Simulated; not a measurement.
# Mg2WN3: one candidate of a structure search, part 2 of 4

Aim: relax a trial structure of Mg2WN3 and see where it ends.

DFT PBE, scalar-relativistic, plane waves, PAW.

## 3. Rough relaxation on the coarse mesh

input.yaml reads:

```yaml
crystal:
  lattice:
    - [5.00141362, 0.0, 0.0]
    - [-2.50070681, 4.33135125, 0.0]
    - [0.0, 0.0, 3.79148905]
  atoms:
    - { symbol: Mg, position: [0.66666667, 0.33333333, 0.0] }
    - { symbol: Mg, position: [0.33333333, 0.66666667, 0.0] }
    - { symbol: W, position: [0.0, 0.0, 0.0] }
    - { symbol: "N", position: [0.0, 0.5, 0.5] }
    - { symbol: "N", position: [0.5, 0.5, 0.5] }
    - { symbol: "N", position: [0.5, 0.0, 0.5] }
basis:
  ecutwfc: 420
kpoints:
  mp_grid: { grid: [6, 6, 4] }
hamiltonian:
  xc: pbe
scf:
  occupations: { method: gaussian, width: 0.1 }
  lower_state_search: "off"
output:
  forces: true
  stress: true
  eigenvalues: true
relax:
  adjacent_minimum: "off"
  f_tol: 0.04
  max_steps: 70
  cell: { stress_tol: 0.4 }
```

Started as:

```
> dft run input.yaml --threads 1 --pin off --max-ram 2048MiB --backend cpu --events-out ev --progress --plain --runs-dir out
```

The log of the run:

```text
Warning: RAYON_NUM_THREADS=1 ignored (pool sized by the plan → 1); use --threads N
Engine: dft, aarch64-unknown-linux-gnu
Pseudopotentials: kind: paw
Pseudopotential: Mg, paw, valence charge 10, recommended cutoff 420 eV (normal), Mg.paw
Pseudopotential: W, paw, valence charge 14, recommended cutoff 420 eV (normal), W.paw
Pseudopotential: N, paw, valence charge 5, recommended cutoff 420 eV (normal), N.paw
Functional definition: PBE
  parameter kappa = 0.804
  parameter beta = 0.06672455060314922
  exchange = pbe_x(kappa = kappa, mu = beta*pi^2/3)
  correlation = pbe_c(beta = beta)
Crystal: 6 atoms, lattice volume = 82.135 Å³
Basis set: ecut = 420 eV, 1627 PW (Γ), exchange–correlation on 72×72×54 points (8 copies of the dense FFT grid, shifted against one another)
Bands: 31, of which v1, the nominal top of the filled ones, is band 25 counted from 1 (24 counted from 0)
Symmetry: 24 space group operations
Space group: P6/mmm (ITA 191), of the structure as read, at distance tolerance 4.3e-5 Å
k-points: 21 of 144
Non-local potential: Mg, projectors of the file, l = 0: 3, l = 1: 2, l = 2: 1
Non-local potential: W, projectors of the file, l = 0: 3, l = 1: 2, l = 2: 2, l = 3: 1
Non-local potential: N, projectors of the file, l = 0: 2, l = 1: 2, l = 2: 1
PAW form: soft (Blöchl's): semilocal exchange-correlation on the pseudo side does not see the compensation charge
PAW one-centre angular grid: Mg, 110 points (default); XC on 64 Gauss nodes
PAW one-centre angular grid: W, 590 points (default); XC on 64 Gauss nodes
PAW one-centre angular grid: N, 110 points (default); XC on 64 Gauss nodes
Initial density: superposition of atomic densities (neutral atoms: chi_scale 0, normalization atom), corrected by the library's trained network
Initial wavefunctions: pseudopotential atomic-orbital guess
Functional: x = pbe(κ = 0.804, μ = 0.2195149727645171), c = pbe(β = 0.06672455060314922)
SCF iter   1: F=—  HF=-15373.278926 eV  |F-HF|=—  |Δ(HF+E_count)|=         —  Δρ=1.54e-2  dr2=3.86e-1  ethr=1.77e-3  ⟨swp⟩=5.5  Hψ=2739  notcnv=0
preconditioner: auto → Resta (q_TF=auto, 2.503 Å⁻¹)  ε∞=11.0  [insulator: Δε(μ)=0.158 eV  Ē_g=6.479 eV  σ=0.100 eV  W_gap=0.73  n_scr=20 (ndim 8)  ℏωp=20.5 eV  f_vac=0.000  D(μ)=3.43/eV (n_scr^D=26)  ε∞_Penn≈11.0]
SCF iter   2: F=—  HF=-15373.251349 eV  |F-HF|=—  |Δ(HF+E_count)|=   2.76e-2  Δρ=7.76e-3  dr2=9.97e-2  ethr=7.87e-4  ⟨swp⟩=1.0  Hψ=819  notcnv=0
SCF iter   3: F=—  HF=-15373.242093 eV  |F-HF|=—  |Δ(HF+E_count)|=   9.26e-3  Δρ=7.68e-4  dr2=3.15e-4  ethr=2.03e-4  ⟨swp⟩=1.6  Hψ=647  notcnv=0
SCF iter   4: F=—  HF=-15373.242171 eV  |F-HF|=—  |Δ(HF+E_count)|=   7.80e-5  Δρ=2.17e-4  dr2=3.31e-5  ethr=6.42e-7  ⟨swp⟩=2.0  Hψ=1091  notcnv=0
SCF iter   5: F=—  HF=-15373.242078 eV  |F-HF|=—  |Δ(HF+E_count)|=   9.33e-5  Δρ=6.10e-5  dr2=2.86e-6  ethr=6.76e-8  ⟨swp⟩=2.0  Hψ=988  notcnv=0  defer=3
SCF iter   6: F=—  HF=-15373.242078 eV  |F-HF|=—  |Δ(HF+E_count)|=   4.39e-7  Δρ=1.30e-5  dr2=1.58e-7  ethr=5.84e-9  ⟨swp⟩=2.0  Hψ=1081  notcnv=0  defer=3
SCF iter   7: F=-15373.242078 eV  HF=-15373.242078 eV  |F-HF|=1.70e-9  |Δ(HF+E_count)|=   1.97e-8  Δρ=2.96e-6  dr2=5.39e-9  ethr=2.04e-10  ⟨swp⟩=7.1  Hψ=2397  notcnv=0
SCF 1 converged in 7 iterations: F = -15373.242078 eV  dr2 = 5.39e-9
relax step   1: F+E_penalty+E_count = -15373.24207831 eV  Δ(F+E_penalty+E_count) = +0.000e0 eV  max|allowed force component| = 1.850e-17 eV/Å  Δτ_max = 0.0000 Å  P = -16.767 GPa  Ω = 82.135 Å³  (7 SCF iters, dr2 threshold 1.00e-7 eV, accepted)
Crystal: 6 atoms, lattice volume = 77.897 Å³
Basis set: ecut = 420 eV, 1543 PW (Γ), exchange–correlation on 72×72×54 points (8 copies of the dense FFT grid, shifted against one another)
Initial density: handed on by an earlier stage of this run
Initial wavefunctions: those handed on with the density
iter 1 solved again at ethr=5.40e-4 eV; its pass at ethr=3.10e-3 eV (dr2=2.65e-1 eV) is discarded
SCF iter   1: F=—  HF=-15374.323689 eV  |F-HF|=—  |Δ(HF+E_count)|=         —  Δρ=1.28e-2  dr2=2.66e-1  ethr=5.40e-4  ⟨swp⟩=1.0  Hψ=3069  notcnv=0
preconditioner: auto → Kerker (q_TF=auto, 2.525 Å⁻¹)  [metal: Δε(μ)=0.051 eV  Ē_g=6.755 eV  σ=0.100 eV  W_gap=0.28  n_scr=26 (ndim 8)  ℏωp=21.0 eV  f_vac=0.000  D(μ)=3.88/eV (n_scr^D=32)]
SCF iter   2: F=—  HF=-15374.305911 eV  |F-HF|=—  |Δ(HF+E_count)|=   1.78e-2  Δρ=6.93e-3  dr2=8.63e-2  ethr=5.40e-4  ⟨swp⟩=1.0  Hψ=651  notcnv=0
SCF iter   3: F=—  HF=-15374.297437 eV  |F-HF|=—  |Δ(HF+E_count)|=   8.47e-3  Δρ=1.09e-3  dr2=2.23e-3  ethr=1.76e-4  ⟨swp⟩=1.0  Hψ=651  notcnv=0
SCF iter   4: F=—  HF=-15374.297237 eV  |F-HF|=—  |Δ(HF+E_count)|=   1.99e-4  Δρ=2.16e-4  dr2=3.36e-5  ethr=4.55e-6  ⟨swp⟩=1.8  Hψ=728  notcnv=0
SCF iter   5: F=—  HF=-15374.297168 eV  |F-HF|=—  |Δ(HF+E_count)|=   6.88e-5  Δρ=5.27e-5  dr2=2.16e-6  ethr=6.86e-8  ⟨swp⟩=2.2  Hψ=841  notcnv=0
SCF iter   6: F=-15374.297168 eV  HF=-15374.297168 eV  |F-HF|=3.26e-8  |Δ(HF+E_count)|=   8.19e-8  Δρ=1.08e-5  dr2=7.06e-8  ethr=1.22e-9  ⟨swp⟩=6.1  Hψ=2623  notcnv=0
SCF 2 converged in 6 iterations: F = -15374.297168 eV  dr2 = 7.06e-8
relax step   2: F+E_penalty+E_count = -15374.29716819 eV  Δ(F+E_penalty+E_count) = -1.055e0 eV  max|allowed force component| = 2.005e-17 eV/Å  Δτ_max = 0.0000 Å  P = -14.817 GPa  Ω = 77.897 Å³  energy of the carried Pulay correction = +9.819e-3 eV  (6 SCF iters, dr2 threshold 6.00e-7 eV, accepted)
Crystal: 6 atoms, lattice volume = 73.785 Å³
Basis set: ecut = 420 eV, 1445 PW (Γ), exchange–correlation on 72×72×54 points (8 copies of the dense FFT grid, shifted against one another)
iter 1 solved again at ethr=1.72e-3 eV; its pass at ethr=3.10e-3 eV (dr2=8.44e-1 eV) is discarded
SCF iter   1: F=—  HF=-15375.342802 eV  |F-HF|=—  |Δ(HF+E_count)|=         —  Δρ=2.29e-2  dr2=8.46e-1  ethr=1.72e-3  ⟨swp⟩=1.0  Hψ=3079  notcnv=0
preconditioner: auto → Kerker (q_TF=auto, 2.548 Å⁻¹)  [metal: Δε(μ)=0.048 eV  Ē_g=7.098 eV  σ=0.100 eV  W_gap=0.26  n_scr=26 (ndim 8)  ℏωp=21.6 eV  f_vac=0.000  D(μ)=5.81/eV (n_scr^D=58)]
SCF iter   2: F=—  HF=-15375.289541 eV  |F-HF|=—  |Δ(HF+E_count)|=   5.33e-2  Δρ=1.20e-2  dr2=2.60e-1  ethr=1.72e-3  ⟨swp⟩=1.0  Hψ=651  notcnv=0
SCF iter   3: F=—  HF=-15375.267758 eV  |F-HF|=—  |Δ(HF+E_count)|=   2.18e-2  Δρ=1.76e-3  dr2=1.23e-3  ethr=5.30e-4  ⟨swp⟩=1.0  Hψ=651  notcnv=0
SCF iter   4: F=—  HF=-15375.267727 eV  |F-HF|=—  |Δ(HF+E_count)|=   3.06e-5  Δρ=3.62e-4  dr2=1.47e-4  ethr=2.50e-6  ⟨swp⟩=2.2  Hψ=981  notcnv=0
SCF iter   5: F=—  HF=-15375.267708 eV  |F-HF|=—  |Δ(HF+E_count)|=   1.97e-5  Δρ=1.09e-4  dr2=9.14e-6  ethr=3.00e-7  ⟨swp⟩=1.2  Hψ=655  notcnv=0
SCF iter   6: F=—  HF=-15375.267707 eV  |F-HF|=—  |Δ(HF+E_count)|=   7.24e-7  Δρ=3.06e-5  dr2=9.45e-7  ethr=1.22e-9  ⟨swp⟩=7.5  Hψ=3058  notcnv=0
SCF iter   7: F=-15375.267707 eV  HF=-15375.267707 eV  |F-HF|=6.84e-9  |Δ(HF+E_count)|=   1.02e-7  Δρ=4.80e-6  dr2=2.10e-8  ethr=1.22e-9  ⟨swp⟩=4.0  Hψ=1951  notcnv=0
SCF 3 converged in 7 iterations: F = -15375.267707 eV  dr2 = 2.10e-8
relax step   3: F+E_penalty+E_count = -15375.26770676 eV  Δ(F+E_penalty+E_count) = -9.705e-1 eV  max|allowed force component| = 5.667e-17 eV/Å  Δτ_max = 0.0000 Å  P = -11.475 GPa  Ω = 73.785 Å³  energy of the carried Pulay correction = +1.983e-2 eV  (7 SCF iters, dr2 threshold 6.00e-7 eV, accepted)
[... 11 lines left out ...]
relax step   4: F+E_penalty+E_count = -15376.06320187 eV  Δ(F+E_penalty+E_count) = -7.955e-1 eV  max|allowed force component| = 4.125e-17 eV/Å  Δτ_max = 0.0000 Å  P = -6.814 GPa  Ω = 70.125 Å³  energy of the carried Pulay correction = +2.928e-2 eV  (7 SCF iters, dr2 threshold 6.00e-7 eV, accepted)
[... 12 lines left out ...]
relax step   5: F+E_penalty+E_count = -15376.55428491 eV  Δ(F+E_penalty+E_count) = -4.911e-1 eV  max|allowed force component| = 1.581e-17 eV/Å  Δτ_max = 0.0000 Å  P = -6.096 GPa  Ω = 70.282 Å³  energy of the carried Pulay correction = +3.057e-2 eV  (8 SCF iters, dr2 threshold 6.00e-7 eV, accepted)
[... 11 lines left out ...]
relax step   6: F+E_penalty+E_count = -15376.59538862 eV  Δ(F+E_penalty+E_count) = -4.110e-2 eV  max|allowed force component| = 3.469e-18 eV/Å  Δτ_max = 0.0000 Å  P = +5.348 GPa  Ω = 65.382 Å³  energy of the carried Pulay correction = +4.285e-2 eV  (7 SCF iters, dr2 threshold 6.00e-7 eV, accepted)
[... 13 lines left out ...]
relax step   7: F+E_penalty+E_count = -15376.64135606 eV  Δ(F+E_penalty+E_count) = -4.597e-2 eV  max|allowed force component| = 1.850e-17 eV/Å  Δτ_max = 0.0000 Å  P = -0.065 GPa  Ω = 67.421 Å³  energy of the carried Pulay correction = +3.763e-2 eV  (8 SCF iters, dr2 threshold 6.00e-7 eV, accepted)
[... 12 lines left out ...]
relax step   8: F+E_penalty+E_count = -15376.63650988 eV  Δ(F+E_penalty+E_count) = +4.846e-3 eV  max|allowed force component| = 1.850e-17 eV/Å  Δτ_max = 0.0000 Å  P = -0.224 GPa  Ω = 67.421 Å³  stress off target by 4.16e-1 GPa  SCF on the basis re-selected at this cell (its energy is not comparable with the rows above)  (6 SCF iters)
[... 14 lines left out ...]
relax step   9: F+E_penalty+E_count = -15376.63682267 eV  Δ(F+E_penalty+E_count) = -3.128e-4 eV  max|allowed force component| = 2.236e-17 eV/Å  Δτ_max = 0.0000 Å  P = -0.001 GPa  Ω = 67.329 Å³  energy of the carried Pulay correction = +2.216e-4 eV  (6 SCF iters, dr2 threshold 4.32e-7 eV, accepted)
iter 1 solved again at ethr=1.74e-7 eV; its pass at ethr=3.10e-3 eV (dr2=8.52e-5 eV) is discarded
SCF iter   1: F=—  HF=-15376.636518 eV  |F-HF|=—  |Δ(HF+E_count)|=         —  Δρ=1.20e-5  dr2=2.39e-8  ethr=1.74e-7  ⟨swp⟩=2.5  Hψ=4126  notcnv=0
eigensolver tolerance schedule: the retry pair's looser diagonalisation over-reported the residual by 3568.49 of it (diagonalisation noise at 0.25 of the residual, at the tolerance the schedule requests for it); recorded, not acted on — ethr = c·dr2/N_el stays at c = 1.0e-1
preconditioner: auto → Kerker (q_TF=auto, 2.588 Å⁻¹)  [metal: Δε(μ)=0.004 eV  Ē_g=7.424 eV  σ=0.100 eV  W_gap=0.02  n_scr=26 (ndim 8)  ℏωp=22.6 eV  f_vac=0.000  D(μ)=8.49/eV (n_scr^D=124)]
SCF iter   2: F=—  HF=-15376.636477 eV  |F-HF|=—  |Δ(HF+E_count)|=   4.14e-5  Δρ=6.42e-6  dr2=5.91e-9  ethr=4.87e-11  ⟨swp⟩=3.0  Hψ=1395  notcnv=0
iter 3 did not close the SCF: its close was put off for the readings that it lacked (scf_convergence_deferred on its scf_iter line)
SCF iter   3: F=-15376.636477 eV  HF=-15376.636477 eV  |F-HF|=1.69e-10  |Δ(HF+E_count)|=   1.33e-8  Δρ=1.04e-6  dr2=4.94e-10  ethr=1.21e-11  ⟨swp⟩=2.0  Hψ=903  notcnv=0
iter 4 did not close the SCF: its close was put off for the readings that it lacked (scf_convergence_deferred on its scf_iter line)
SCF iter   4: F=-15376.636477 eV  HF=-15376.636477 eV  |F-HF|=1.46e-11  |Δ(HF+E_count)|=  1.13e-10  Δρ=3.34e-7  dr2=4.67e-11  ethr=1.01e-12  ⟨swp⟩=2.3  Hψ=1143  notcnv=0
iter 5 did not close the SCF: its close was put off for the readings that it lacked (scf_convergence_deferred on its scf_iter line)
SCF iter   5: F=-15376.636477 eV  HF=-15376.636477 eV  |F-HF|=3.64e-12  |Δ(HF+E_count)|=  2.18e-11  Δρ=8.37e-8  dr2=5.76e-12  ethr=1.00e-12  ⟨swp⟩=1.0  Hψ=651  notcnv=0
iter 6 did not close the SCF: its close was put off for the readings that it lacked (scf_convergence_deferred on its scf_iter line)
SCF iter   6: F=-15376.636477 eV  HF=-15376.636477 eV  |F-HF|=9.09e-12  |Δ(HF+E_count)|=  1.09e-11  Δρ=4.22e-8  dr2=1.18e-12  ethr=1.00e-12  ⟨swp⟩=1.0  Hψ=651  notcnv=0
SCF iter   7: F=-15376.636477 eV  HF=-15376.636477 eV  |F-HF|=7.28e-12  |Δ(HF+E_count)|=  1.46e-11  Δρ=1.85e-8  dr2=1.25e-13  ethr=1.00e-12  ⟨swp⟩=1.0  Hψ=1386  notcnv=0
SCF 10 converged in 7 iterations: F = -15376.636477 eV  dr2 = 1.25e-13
relax step  10: F+E_penalty+E_count = -15376.63647697 eV  Δ(F+E_penalty+E_count) = +3.457e-4 eV  max|allowed force component| = 3.469e-18 eV/Å  Δτ_max = 0.0000 Å  P = -0.006 GPa  Ω = 67.329 Å³  stress off target by 7.59e-3 GPa  SCF on the basis re-selected at this cell (its energy is not comparable with the rows above)  (7 SCF iters)
basis re-selected at this cell: Δ(F+E_penalty+E_count) = +3.457e-4 eV, ΔP = -0.005 GPa vs the last step (what re-selecting the basis moved, of the pressure what is left beyond the Pulay correction that the steps carried, after the strain that the cell walked since its last selection, with what the two solves' SCF thresholds leave and, on support functions, any second-order correction that the steps lacked; it is no measure of the basis error at this ecutwfc). This SCF's stress stands 7.59e-3 GPa from its target on what of the cell is left free (relax.cell.stress_tol is 4.00e-1 GPa) and its largest allowed force component is 3.47e-18 eV/Å (relax.f_tol is 4.00e-2 eV/Å): within both
SCF converged after 7 iterations
Free energy (F): -15376.636477 eV
Harris-Foulkes:  -15376.636477 eV  (|F-HF|=7.28e-12)
Internal energy: -15376.594013 eV  (E = F + TS)
E sigma→0 (E₀):  -15376.615245 eV
Entropy (-TS):   -0.042464 eV (-7.077 meV/atom)
Fermi energy:    11.502857 eV
--- Per-component energies (eV) ---
  E_band       = -726.509992
  E_kinetic    = 978.337773
  E_local      = -4024.877729  (includes V_loc(G=0)·N_el)
  E_nonlocal   = 333.572257
  E_hartree    = 1376.080604
  E_xc         = -500.670046
  E_vxc        = -536.771846  (∫ρ·V_xc dr)
  E_paw        = -9523.514225  (= ΣΔE_a)
  E_vpaw       = -228.931919  (= ΣTr[D̂ρ^β])
  E_aug_tail   = 0.000266  (compensation charges beyond the density's cutoff)
  E_ewald      = -4015.522914
  E_smearing   = -0.042464  (= −TS)
  E_closure    = -0.000000  (closes the sum)
  Σ components = -15376.636477   (vs F -15376.636477, Δ=0.00e0)
--- Forces (eV/Å), atoms counted from 1 ---
  atom   1  Mg    -0.00000000     0.00000000    -0.00000000
  atom   2  Mg    -0.00000000     0.00000000     0.00000000
  atom   3  W      0.00000000     0.00000000     0.00000000
  atom   4  N     -0.00000000    -0.00000000     0.00000000
  atom   5  N     -0.00000000     0.00000000     0.00000000
  atom   6  N      0.00000000     0.00000000     0.00000000
  max |Σ_I F_I| component: 6.94e-18 eV/Å
--- Stress (GPa, compression-positive) ---
       -0.007591      -0.000000      -0.000000
       -0.000000      -0.007591       0.000000
       -0.000000       0.000000      -0.003394
  P = ⅓ Tr σ = -0.0062 GPa (-0.062 kbar)
--- Band table (eV; the first three rows and the last of 21) ---
  k-point 0: bands = ["-63.0824", "-61.9341", "-61.9291", "-28.7397", "-28.7397", "-28.7072", "-28.7072", "-28.6346", "-28.6246", "-27.3436", "-27.3436", "-26.8516", "-4.1121", "-1.4547", "-1.4547", "5.4252", "7.0443", "7.0443", "8.4296", "9.8612", "10.8954", "10.9322", "10.9322", "11.1802", "11.1802", "11.8311", "12.1819", "12.1819", "13.0229", "13.0229", "20.1315"]
  k-point 1: bands = ["-63.0721", "-61.9323", "-61.9274", "-28.7356", "-28.7356", "-28.7038", "-28.7038", "-28.6635", "-28.6512", "-27.3237", "-27.3237", "-27.0540", "-3.5638", "-1.1352", "-1.1352", "5.8825", "6.7114", "7.0370", "7.0370", "8.7720", "8.7720", "10.7419", "11.9329", "11.9329", "12.0412", "12.1788", "12.1788", "12.8664", "13.0123", "13.0123", "18.1579"]
  k-point 2: bands = ["-63.0617", "-61.9305", "-61.9256", "-28.7314", "-28.7314", "-28.7005", "-28.7005", "-28.6923", "-28.6777", "-27.3038", "-27.3038", "-27.2506", "-2.8753", "-0.7584", "-0.7584", "4.7766", "6.4036", "6.9494", "6.9494", "7.3991", "7.3991", "11.8014", "11.8014", "12.2663", "12.5744", "12.5744", "13.5155", "13.5155", "13.5851", "15.6057", "16.0777"]
  k-point 20: bands = ["-63.0616", "-61.9281", "-61.9281", "-28.7347", "-28.7166", "-28.7166", "-28.6947", "-28.6849", "-28.6849", "-27.3049", "-27.3049", "-27.2507", "-2.0411", "-2.0411", "-0.8520", "6.4001", "6.4001", "7.3120", "8.2931", "8.2931", "8.5892", "9.7383", "9.7383", "11.3053", "11.3331", "11.3331", "11.6757", "12.2628", "12.2628", "17.3587", "17.9199"]
--- Relaxed structure (8 steps of the walk, 8 accepted, 2 SCFs on fresh bases) ---
  F+E_penalty+E_count = -15376.63647697 eV   max|allowed force component| = 3.469e-18 eV/Å   (the final SCF, on the basis selected at the relaxed cell)
  cell:  # Å, volume = 67.3294 Å³
    - [5.129556327930431, -1.694270532299986e-33, 0.0]
    - [-2.5647781639652156, 4.442326090130974, 0.0]
    - [0.0, 0.0, 2.9547067169271597]
  atoms:
    - { symbol: Mg, position: [0.6666666666666666, 0.33333333333333337, 0.0] }
    - { symbol: Mg, position: [0.33333333333333337, 0.6666666666666667, 0.0] }
    - { symbol: W, position: [2.2562741129954532e-35, -1.0035475392344645e-36, 0.0] }
    - { symbol: N, position: [5.551115123125783e-17, 0.5000000000000001, 0.5000000000000001] }
    - { symbol: N, position: [0.5, 0.5000000000000001, 0.5000000000000001] }
    - { symbol: N, position: [0.5, 1.3123313974604631e-36, 0.5000000000000001] }
```

Run time: 29 s. Hardware: 1 thread of Arm Neoverse V2, shared host; peak memory 0.37 GiB.

Relaxation path:

| step | E - E(step 1) (eV/cell) | largest force component (eV/Å) | pressure (GPa) | volume (Å³) |
| --- | --- | --- | --- | --- |
| 1 | 0.0000 | 0.0000 | -16.77 | 82.13 |
| 2 | -1.0551 | 0.0000 | -14.82 | 77.90 |
| 3 | -2.0256 | 0.0000 | -11.47 | 73.78 |
| 4 | -2.8211 | 0.0000 | -6.81 | 70.12 |
| 5 | -3.3122 | 0.0000 | -6.10 | 70.28 |
| 6 | -3.3533 | 0.0000 | 5.35 | 65.38 |
| 7 | -3.3993 | 0.0000 | -0.06 | 67.42 |
| 8 | -3.3944 | 0.0000 | -0.22 | 67.42 |
| 9 | -3.3947 | 0.0000 | 0.00 | 67.33 |
| 10 | -3.3944 | 0.0000 | -0.01 | 67.33 |

Step 1 is the start. Steps 8, 10 each repeat the geometry before them on a plane-wave basis chosen anew, so the energy can jump there without any move.

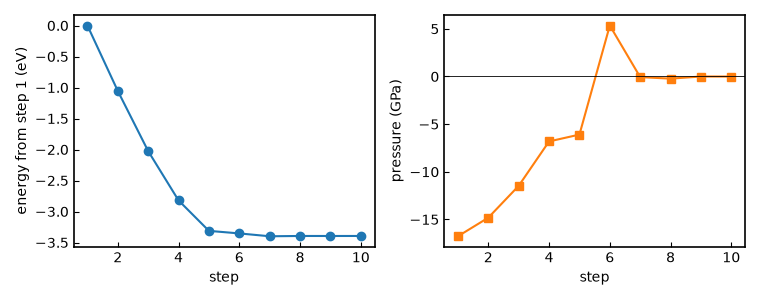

Energy and pressure along the relaxation.

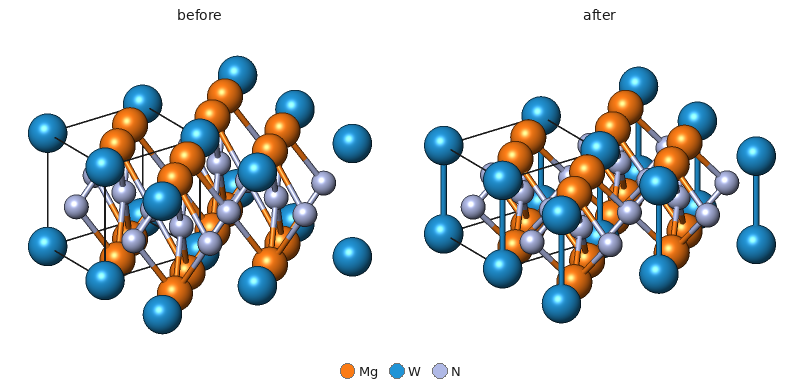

The structure before (left) and after (right) the relaxation, drawn at the same scale.

|  | before | after | change |
| --- | --- | --- | --- |
| a (Å) | 5.001 | 5.130 | +2.6 % |
| b (Å) | 5.001 | 5.130 | +2.6 % |
| c (Å) | 3.791 | 2.955 | -22.1 % |
| volume (Å³/atom) | 13.69 | 11.22 | -18.0 % |
| shortest distance (Å) | 2.383 | 2.092 | -12.2 % |
| space group (0.01 Å) | P6/mmm | P6/mmm | same |

Forces and stress were held to the start's 24 operations: a distortion of lower symmetry was not tested.

[end of part 2 of 4]
